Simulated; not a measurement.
# O_i (6-fold void) (−2) in a 64-atom cell of LiLaO2 (P2_1/c)

Aim: the structure, spin and electronic states of O_i (6-fold void) in LiLaO2 (P2_1/c) with charge −2. The model is a cell of 64 host atoms with 1 O put in.

Main program and level: unnamed code; plane-wave PAW DFT, PBEsol; relaxation and single points of a defect supercell at fixed charge in a uniform background.

**1. Set-up**

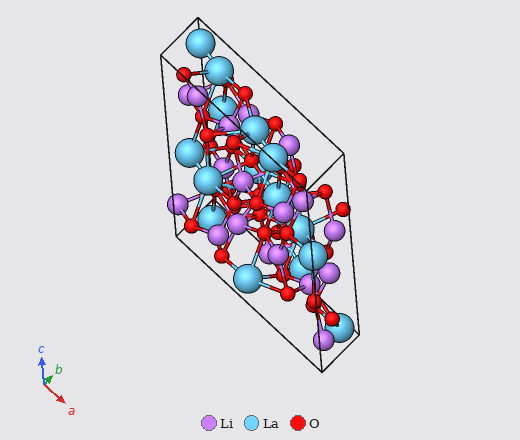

The starting structure, seen slightly off an axis (lithium purple, lanthanum blue, oxygen red). Bonds to atoms that aren't drawn are left out. Some periodic images of atoms are drawn too.

The cell holds 65 atoms: 16 Li, 16 La and 33 O. Its edges and angles: a = 10.981 Å, b = 9.563 Å, c = 10.981 Å, α = 111.2°, β = 111.8°, γ = 111.1°. It derives from LiLaO2 (space group P2_1/c). Nearest the centre at fractional (0.166, 0.562, 0.500): O65 at 0.00 Å, Li5 at 2.01 Å, O61 at 2.02 Å, O34 at 2.03 Å, La22 at 2.04 Å, O46 at 2.05 Å, La17 at 2.09 Å, O43 at 2.55 Å. The cell carries charge −2.

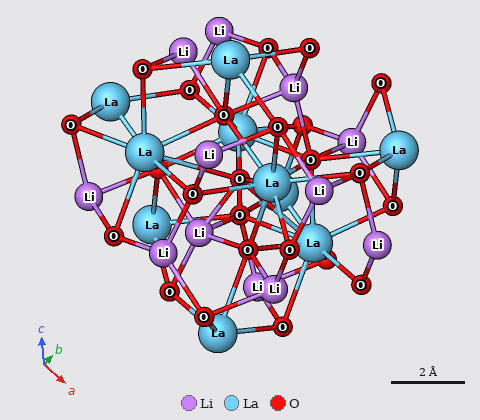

The atoms within 5 Å of the centre.

Known beforehand: the electronic dielectric constant, (4.50, 4.58, 4.51), and the static one, principal values (19.87, 20.07, 24.42), from a response run on this crystal (DFPT, PBEsol) at that run's own cell.

The cell's shortest repeat is 9.6 Å.

Spin is on, and the cell's moment is fixed at 2 μB.

**2. Geometry, PBEsol**

Each atom starts 0.05 Å or so off its site in a random direction. Forces are taken at one point at (¼, ¼, ¼). The cell holds 2 electrons more than the neutral one, with a uniform background that keeps it neutral on the whole. The moment is locked at 2 μB to get this spin state; other moments, where tried, are runs of their own.

Input file qm2_M2.relax/input.yaml:

```yaml
crystal:
  lattice:
    - [-7.10172383, 6.15869257, 5.67639954]
    - [4.55785073, -6.15869257, 5.72242795]
    - [7.10172383, 6.15869257, -5.67639954]
  atoms:
    - { symbol: Li, position: [0.33570452, 0.3238903, 0.34722589] }
    - { symbol: Li, position: [0.33570452, 0.8238903, 0.84722589] }
    - { symbol: Li, position: [0.83570452, 0.3238903, 0.84722589] }
    - { symbol: Li, position: [0.83570452, 0.8238903, 0.34722589] }
    - { symbol: Li, position: [0.02333559, 0.4261097, 0.26181421] }
    - { symbol: Li, position: [0.02333559, 0.9261097, 0.76181421] }
    - { symbol: Li, position: [0.52333559, 0.4261097, 0.76181421] }
    - { symbol: Li, position: [0.52333559, 0.9261097, 0.26181421] }
    - { symbol: Li, position: [0.16429548, 0.1761097, 0.65277411] }
    - { symbol: Li, position: [0.16429548, 0.6761097, 0.15277411] }
    - { symbol: Li, position: [0.66429548, 0.1761097, 0.15277411] }
    - { symbol: Li, position: [0.66429548, 0.6761097, 0.65277411] }
    - { symbol: Li, position: [0.47666441, 0.0738903, 0.73818579] }
    - { symbol: Li, position: [0.47666441, 0.5738903, 0.23818579] }
    - { symbol: Li, position: [0.97666441, 0.0738903, 0.23818579] }
    - { symbol: Li, position: [0.97666441, 0.5738903, 0.73818579] }
    - { symbol: La, position: [0.31346854, 0.49787746, 0.61403179] }
    - { symbol: La, position: [0.31346854, 0.99787746, 0.11403179] }
    - { symbol: La, position: [0.81346854, 0.49787746, 0.11403179] }
    - { symbol: La, position: [0.81346854, 0.99787746, 0.61403179] }
    - { symbol: La, position: [0.11615433, 0.25212254, 0.06559107] }
    - { symbol: La, position: [0.11615433, 0.75212254, 0.56559107] }
    - { symbol: La, position: [0.61615433, 0.25212254, 0.56559107] }
    - { symbol: La, position: [0.61615433, 0.75212254, 0.06559107] }
    - { symbol: La, position: [0.18653146, 0.00212254, 0.38596821] }
    - { symbol: La, position: [0.18653146, 0.50212254, 0.88596821] }
    - { symbol: La, position: [0.68653146, 0.00212254, 0.88596821] }
    - { symbol: La, position: [0.68653146, 0.50212254, 0.38596821] }
    - { symbol: La, position: [0.38384567, 0.24787746, 0.93440893] }
    - { symbol: La, position: [0.38384567, 0.74787746, 0.43440893] }
    - { symbol: La, position: [0.88384567, 0.24787746, 0.43440893] }
    - { symbol: La, position: [0.88384567, 0.74787746, 0.93440893] }
    - { symbol: O, position: [0.12729314, 0.05250471, 0.16469353] }
    - { symbol: O, position: [0.12729314, 0.55250471, 0.66469353] }
    - { symbol: O, position: [0.62729314, 0.05250471, 0.66469353] }
    - { symbol: O, position: [0.62729314, 0.55250471, 0.16469353] }
    - { symbol: O, position: [0.11218881, 0.19749529, 0.82478842] }
    - { symbol: O, position: [0.11218881, 0.69749529, 0.32478842] }
    - { symbol: O, position: [0.61218881, 0.19749529, 0.32478842] }
    - { symbol: O, position: [0.61218881, 0.69749529, 0.82478842] }
    - { symbol: O, position: [0.37270686, 0.44749529, 0.83530647] }
    - { symbol: O, position: [0.37270686, 0.94749529, 0.33530647] }
    - { symbol: O, position: [0.87270686, 0.44749529, 0.33530647] }
    - { symbol: O, position: [0.87270686, 0.94749529, 0.83530647] }
    - { symbol: O, position: [0.38781119, 0.30250471, 0.17521158] }
    - { symbol: O, position: [0.38781119, 0.80250471, 0.67521158] }
    - { symbol: O, position: [0.88781119, 0.30250471, 0.67521158] }
    - { symbol: O, position: [0.88781119, 0.80250471, 0.17521158] }
    - { symbol: O, position: [0.08328271, 0.18499896, 0.47130777] }
    - { symbol: O, position: [0.08328271, 0.68499896, 0.97130777] }
    - { symbol: O, position: [0.58328271, 0.18499896, 0.97130777] }
    - { symbol: O, position: [0.58328271, 0.68499896, 0.47130777] }
    - { symbol: O, position: [0.28630881, 0.06500104, 0.64828375] }
    - { symbol: O, position: [0.28630881, 0.56500104, 0.14828375] }
    - { symbol: O, position: [0.78630881, 0.06500104, 0.14828375] }
    - { symbol: O, position: [0.78630881, 0.56500104, 0.64828375] }
    - { symbol: O, position: [0.41671729, 0.31500104, 0.52869223] }
    - { symbol: O, position: [0.41671729, 0.81500104, 0.02869223] }
    - { symbol: O, position: [0.91671729, 0.31500104, 0.02869223] }
    - { symbol: O, position: [0.91671729, 0.81500104, 0.52869223] }
    - { symbol: O, position: [0.21369119, 0.43499896, 0.35171625] }
    - { symbol: O, position: [0.21369119, 0.93499896, 0.85171625] }
    - { symbol: O, position: [0.71369119, 0.43499896, 0.85171625] }
    - { symbol: O, position: [0.71369119, 0.93499896, 0.35171625] }
  supercell: [1, 1, 1]
  defects:
    - { interstitial: { symbol: O, position: [0.165651, 0.562447, 0.500362] } }
total_charge: -2
basis:
  ecutwfc: 420
  xc_grid: 2
hamiltonian:
  xc: pbesol
kpoints:
  mp_grid: { grid: [1, 1, 1], shift: [0.25, 0.25, 0.25] }
magnetization:
  spin_polarized: true
  initial_magnetization: 2
  spin_locking: { lock_magnetization: hard }
scf:
  occupations: { method: fixed }
  max_iter: 80
output:
  forces: true
  charged_corrections:
    epsilon: [4.5, 4.58, 4.51]
    static_epsilon: [[20.94, 0.0, 1.74], [0.0, 19.87, 0.0], [1.74, 0.0, 23.55]]
relax:
  f_tol: 0.02
  max_steps: 80
  random_displacement: { amplitude: 0.05, seed: 2181 }
checkpoint:
  write: "../qm2_M2.relax.run"
  compress: false
  write_wavefunctions: true
  write_every: 100000
```

On the command line:

```sh
$ dft run input.yaml --threads 4 --pin off --max-ram 7536MiB --backend cpu --events-out ev --progress --plain --runs-dir out
```

Numbers of over 12 decimals in the logs are rounded to 6 here.

Output:

```text
[... repeated set-up lines and file paths are left out, and long positions are rounded to six places ...]
Engine: dft, aarch64-unknown-linux-gnu
Pseudopotentials: kind: paw
Pseudopotential: Li, paw, valence charge 3, recommended cutoff 420 eV (normal), Li.paw
Pseudopotential: La, paw, valence charge 11, recommended cutoff 420 eV (normal), La.paw
Pseudopotential: O, paw, valence charge 6, recommended cutoff 420 eV (normal), O.paw
Functional definition: PBEsol
  exchange = pbesol_x
  correlation = pbesol_c
Crystal: 65 atoms, lattice volume = 819.245 Å³
Basis set: ecut = 420 eV, 16015 PW (Γ), exchange–correlation on 150×128×150 points (8 copies of the dense FFT grid, shifted against one another)
Bands: 278, of which v1, the nominal top of the filled ones, is band 212 counted from 1 (211 counted from 0)
Symmetry: 1 space group operations
k-points: 1
Non-local potential: Li, projectors of the file, l = 0: 3, l = 1: 2, l = 2: 1
Non-local potential: La, projectors of the file, l = 0: 3, l = 1: 2, l = 2: 2, l = 3: 3
Non-local potential: O, projectors of the file, l = 0: 2, l = 1: 2, l = 2: 1
PAW form: soft (Blöchl's): semilocal exchange-correlation on the pseudo side does not see the compensation charge
PAW frozen core: La, regenerated for the run's functional, and the local potential with it (the file was generated under x = pbe(κ = 0.804, μ = 0.219515), c = pbe(β = 0.066725))
PAW frozen core: O, regenerated for the run's functional, and the local potential with it (the file was generated under x = pbe(κ = 0.804, μ = 0.219515), c = pbe(β = 0.066725))
PAW one-centre angular grid: Li, 110 points (default); XC on 64 Gauss nodes
PAW one-centre angular grid: La, 590 points (default); XC on 64 Gauss nodes
PAW one-centre angular grid: O, 110 points (default); XC on 64 Gauss nodes
Initial density: superposition of atomic densities (chi_scale 0.1, normalization cell, long waves kept (reshape's long-wave potential 0.24 eV rms))
Starting moments: Σ|m| = 2 μB on 65 of 65 sites
Initial wavefunctions: pseudopotential atomic-orbital guess
Functional: x = pbesol(κ = 0.804, μ = 0.123457), c = pbesol(β = 0.046)
SCF iter   1: F=—  HF=-120418.144141 eV  |F-HF|=—  |Δ(HF+E_count)|=         —  Δρ=4.74e-2 (↑4.74e-2 ↓4.17e-2)  dr2=8.36e1  dr2_m=4.93e-1  M=2.000 μB ∫|m|=2.025 μB  β_m=0.30  ethr=3.10e-3  ⟨swp⟩=4.0  Hψ=1888  notcnv=0  defer=90
preconditioner: auto → Resta (q_TF=auto, 2.445 Å⁻¹)  ε∞=6.2  [insulator: Δε(μ)=0.003 eV  Ē_g=10.809 eV  n_scr=206 (ndim 8)  ℏωp=24.6 eV  f_vac=0.000  ε∞_Penn≈6.2]
spin=Collinear: Resta preconditioning applied to the charge; magnetization (m = ρ↑ − ρ↓) channel mixes plain (no charge-response kernel on spin).
SCF iter   2: F=—  HF=-120408.564034 eV  |F-HF|=—  |Δ(HF+E_count)|=    9.58e0  Δρ=1.87e-2 (↑1.87e-2 ↓1.63e-2)  dr2=8.89e0  dr2_m=4.91e-1  M=2.000 μB ∫|m|=2.017 μB  β_m=0.32  ethr=3.10e-3  ⟨swp⟩=6.0  Hψ=1590  notcnv=0  defer=123
SCF iter   3: F=—  HF=-120408.156906 eV  |F-HF|=—  |Δ(HF+E_count)|=   4.07e-1  Δρ=1.23e-2 (↑1.23e-2 ↓1.21e-2)  dr2=4.50e0  dr2_m=2.79e-1  M=2.000 μB ∫|m|=2.022 μB  β_m=0.65  ethr=2.10e-3  ⟨swp⟩=3.0  Hψ=706  notcnv=0  defer=125
SCF iter   4: F=—  HF=-120408.231344 eV  |F-HF|=—  |Δ(HF+E_count)|=   7.44e-2  Δρ=7.41e-3 (↑7.41e-3 ↓6.98e-3)  dr2=1.53e0  dr2_m=1.48e-2  M=2.000 μB ∫|m|=2.104 μB  β_m=0.58  ethr=1.06e-3  ⟨swp⟩=4.0  Hψ=847  notcnv=0  defer=124
SCF iter   5: F=—  HF=-120407.993920 eV  |F-HF|=—  |Δ(HF+E_count)|=   2.37e-1  Δρ=1.58e-3 (↑1.58e-3 ↓1.53e-3)  dr2=8.88e-2  dr2_m=2.03e-3  M=2.000 μB ∫|m|=2.150 μB  β_m=0.70  ethr=3.61e-4  ⟨swp⟩=5.0  Hψ=971  notcnv=0  defer=128
SCF iter   6: F=—  HF=-120408.008797 eV  |F-HF|=—  |Δ(HF+E_count)|=   1.49e-2  Δρ=8.72e-4 (↑8.44e-4 ↓8.72e-4)  dr2=2.30e-2  dr2_m=8.51e-4  M=2.000 μB ∫|m|=2.159 μB  β_m=0.72  ethr=2.09e-5  ⟨swp⟩=4.5  Hψ=818  notcnv=0  defer=128
SCF iter   7: F=—  HF=-120408.011320 eV  |F-HF|=—  |Δ(HF+E_count)|=   2.52e-3  Δρ=3.92e-4 (↑3.86e-4 ↓3.92e-4)  dr2=4.41e-3  dr2_m=9.33e-5  M=2.000 μB ∫|m|=2.160 μB  β_m=0.71  ethr=5.41e-6  ⟨swp⟩=3.5  Hψ=816  notcnv=0  defer=128
SCF iter   8: F=—  HF=-120408.011378 eV  |F-HF|=—  |Δ(HF+E_count)|=   5.87e-5  Δρ=1.65e-4 (↑1.65e-4 ↓1.47e-4)  dr2=7.25e-4  dr2_m=2.98e-5  M=2.000 μB ∫|m|=2.159 μB  β_m=0.74  ethr=1.04e-6  ⟨swp⟩=3.0  Hψ=941  notcnv=0  defer=128
SCF iter   9: F=—  HF=-120408.011429 eV  |F-HF|=—  |Δ(HF+E_count)|=   5.08e-5  Δρ=5.91e-5 (↑4.56e-5 ↓5.91e-5)  dr2=1.00e-4  dr2_m=2.35e-6  M=2.000 μB ∫|m|=2.159 μB  β_m=0.77  ethr=1.71e-7  ⟨swp⟩=2.5  Hψ=813  notcnv=0  defer=128
SCF iter  10: F=—  HF=-120408.011442 eV  |F-HF|=—  |Δ(HF+E_count)|=   1.29e-5  Δρ=2.91e-5 (↑2.91e-5 ↓2.70e-5)  dr2=2.57e-5  dr2_m=1.87e-7  M=2.000 μB ∫|m|=2.158 μB  β_m=0.74  ethr=2.37e-8  ⟨swp⟩=2.5  Hψ=814  notcnv=0  defer=128
SCF iter  11: F=-120408.011439 eV  HF=-120408.011440 eV  |F-HF|=1.37e-6  |Δ(HF+E_count)|=   1.79e-6  Δρ=1.15e-5 (↑1.15e-5 ↓1.11e-5)  dr2=3.98e-6  dr2_m=7.90e-8  M=2.000 μB ∫|m|=2.158 μB  ethr=2.36e-9  ⟨swp⟩=5.0  Hψ=1772  notcnv=0
SCF 1 converged in 11 iterations: F = -120408.011439 eV  dr2 = 3.98e-6
  greatest PAW one-centre occupation: 1.000 electrons in one spin orbital (limit 2), on the Li atom at site 4 (counted from 0), in its partial waves of l = 0
[...]
relax step  14: F+E_penalty+E_count = -120411.68203161 eV  Δ(F+E_penalty+E_count) = -1.285e-3 eV  max|allowed force component| = 2.508e-2 eV/Å  Δτ_max = 0.0332 Å  (8 SCF iters, accepted)
relax step  15: F+E_penalty+E_count = -120411.68362288 eV  Δ(F+E_penalty+E_count) = -1.591e-3 eV  max|allowed force component| = 3.490e-2 eV/Å  Δτ_max = 0.0495 Å  (8 SCF iters, accepted)
relax step  16: F+E_penalty+E_count = -120411.68491377 eV  Δ(F+E_penalty+E_count) = -1.291e-3 eV  max|allowed force component| = 6.441e-2 eV/Å  Δτ_max = 0.1462 Å  (8 SCF iters, dr2 threshold 1.22e-6 eV, accepted)
relax step  17: F+E_penalty+E_count = -120411.68817237 eV  Δ(F+E_penalty+E_count) = -3.259e-3 eV  max|allowed force component| = 3.205e-2 eV/Å  Δτ_max = 0.0313 Å  (7 SCF iters, dr2 threshold 4.15e-6 eV, accepted)
relax step  18: F+E_penalty+E_count = -120411.68901854 eV  Δ(F+E_penalty+E_count) = -8.462e-4 eV  max|allowed force component| = 4.870e-2 eV/Å  Δτ_max = 0.0214 Å  (8 SCF iters, accepted)
relax step  19: F+E_penalty+E_count = -120411.69065182 eV  Δ(F+E_penalty+E_count) = -1.633e-3 eV  max|allowed force component| = 1.897e-2 eV/Å  Δτ_max = 0.0467 Å  (7 SCF iters, dr2 threshold 5.87e-7 eV, accepted)
[...]
relax step  20: F+E_penalty+E_count = -120411.69065189 eV  Δ(F+E_penalty+E_count) = -7.666e-8 eV  max|allowed force component| = 1.898e-2 eV/Å  Δτ_max = 0.0000 Å  (2 SCF iters, accepted)
NSCF: frozen V_eff on 1 k-points
the band table was solved once a step of the walk had ended and its energy, with any forces and stress, was formed, with the checks that follow a solve (2847 applications of the Hamiltonian). They found nothing against the state; [...]
SCF converged after 2 iterations
Magnetization: 2.0000 μB (213.0000 up, 211.0000 down)
Absolute magnetization: 2.1375 μB (∫|ρ↑−ρ↓|, with the PAW one-centre terms)
Spin contamination: 0.0059 ħ² per cell (⟨S²⟩ above its minimum at these occupations)
Per-site moments (μB) at R_I (Å): [(0.00240896, 0.770310), (0.000122889, 0.781524), (0.000505453, 0.778614), [... 62 left out ...]
Free energy (F): -120411.690652 eV
Harris-Foulkes:  -120411.690652 eV  (|F-HF|=1.47e-8)
Internal energy: -120411.690652 eV  (E = F + TS)
E sigma→0 (E₀):  -120411.690652 eV
Fermi energy:    11.171399 (↑ 12.345824, ↓ 8.749585) eV
--- Per-component energies (eV) ---
  E_band       = -1203.181063
  E_kinetic    = 9287.913218
  E_local      = -16312.121360  (includes V_loc(G=0)·N_el)
  E_nonlocal   = 2643.022595
  E_hartree    = 5673.844857
  E_xc         = -4854.216265
  E_vxc        = -5749.154125  (∫ρ·V_xc dr)
  E_paw        = -90613.649604  (= ΣΔE_a)
  E_vpaw       = -2420.612532  (= ΣTr[D̂ρ^β])
  E_aug_tail   = 0.080036  (compensation charges beyond the density's cutoff)
  E_ewald      = -26240.440781
  E_core_change = 3.876652  (= ΣΔE_core)
  E_smearing   = -0.000000  (= −TS)
  E_closure    = 0.000000  (closes the sum)
  E_deformation_potential = -41.486620  (in the stress; not in F)
  Σ components = -120411.690652   (vs F -120411.690652, Δ=0.00e0)
--- Forces (eV/Å), atoms counted from 1 ---
  atom   1  Li    -0.00062479    -0.00065457     0.00139181
  atom   2  Li     0.00104499     0.00307476    -0.00393603
  [... 2 atoms left out ...]
  atom   5  Li     0.00572730    -0.01053580    -0.00063534
  [... 11 atoms left out ...]
  atom  17  La    -0.00191497     0.00479929    -0.00234320
  [... 4 atoms left out ...]
  atom  22  La    -0.01685557     0.00120496    -0.00220873
  [... 7 atoms left out ...]
  atom  30  La    -0.00249280    -0.00286919    -0.01692418
  [... 3 atoms left out ...]
  atom  34  O     -0.00637306    -0.00362064    -0.00117936
  [... 3 atoms left out ...]
  atom  38  O      0.00264763     0.00113617    -0.00076862
  [... 4 atoms left out ...]
  atom  43  O     -0.00117070     0.00190359    -0.00198012
  [... 2 atoms left out ...]
  atom  46  O      0.00332940    -0.00804350    -0.00393208
  [... 14 atoms left out ...]
  atom  61  O      0.00207773     0.00781719     0.00534713
  [... 3 atoms left out ...]
  atom  65  O      0.01340347    -0.00658686    -0.00164670
  max |Σ_I F_I| component: 6.62e-5 eV/Å
--- Charged-cell corrections in eV (Makov–Payne, q = -2.000 e, ε = [[20.940, 0.000, 1.740], [0.000, 19.870, 0.000], [1.740, 0.000, 23.550]]) ---
  F (periodic)     = -120411.690652  (uncorrected; the corrections below are reported, never added to it)
  E_corr1          = +0.413392  (monopole, q²α_M/2ε̄L, of the cell on which ε is isotropic)
  F Makov-Payne    = -120411.277259  (F + E_corr1; no measured alignment; for a localised charge, not one spread in a band: unchecked)
  no potential alignment in this run, which stands beside a crystal: run the host's input off dft write-host-input, and read the two finished runs by dft place-levels (neither reads a slab, a wire or a sheet, whose cell leaves a vacuum)
--- Band table (eV) ---
  k-point 0 ↑: bands = ["-34.0879", "-34.0238", "-34.0221", "-33.9359", [... 270 left out ...] "14.1991", "14.2090", "14.2174", "14.2236"]
  k-point 0 ↓: bands = ["-34.0874", "-34.0239", "-34.0219", "-33.9359", [... 270 left out ...] "14.2126", "14.2234", "14.2313", "14.2396"]
--- Relaxed structure (20 steps of the walk, 19 accepted, 0 SCFs on fresh bases) ---
  F+E_penalty+E_count = -120411.69065189 eV   max|allowed force component| = 1.898e-2 eV/Å
  atoms:
    - { symbol: Li, position: [0.339212, 0.315580, 0.345947] }
    - { symbol: Li, position: [0.332744, 0.822121, 0.848875] }
    [... 2 atoms left out ...]
    - { symbol: Li, position: [0.047809, 0.450799, 0.254389] }
    [... 11 atoms left out ...]
    - { symbol: La, position: [0.310580, 0.495096, 0.614706] }
    [... 4 atoms left out ...]
    - { symbol: La, position: [0.115135, 0.738998, 0.560125] }
    [... 7 atoms left out ...]
    - { symbol: La, position: [0.394237, 0.763432, 0.440199] }
    [... 3 atoms left out ...]
    - { symbol: O, position: [0.129806, 0.564886, 0.687145] }
    [... 3 atoms left out ...]
    - { symbol: O, position: [0.113752, 0.697228, 0.320464] }
    [... 4 atoms left out ...]
    - { symbol: O, position: [0.848377, 0.455747, 0.326892] }
    [... 2 atoms left out ...]
    - { symbol: O, position: [0.391738, 0.805183, 0.679794] }
    [... 14 atoms left out ...]
    - { symbol: O, position: [0.249569, 0.448719, 0.349116] }
    [... 3 atoms left out ...]
    - { symbol: O, position: [0.086790, 0.429776, 0.414839] }
```

It took 6.5 min on 4 threads of Arm Neoverse V2, shared host; peak memory 2.7 GiB.

(Continued in part 2 of 2.)

[Logs are printed without paths, hosts, clocks, repeated set-up lines and the standing remarks that a program may print on its own settings, such as how far it seeks lower states.]

[Hosts, paths, dates, database ids (printed as entryN), source tags and the programs' standing remarks are cut or masked in the printed files.]

[A defect's name tells the site on which it was built; relaxed atoms can leave that site.]

[For some hosts the program warned that the k-mesh of the response run may be too coarse for force constants and the static dielectric constant; such warnings are not shown here.]
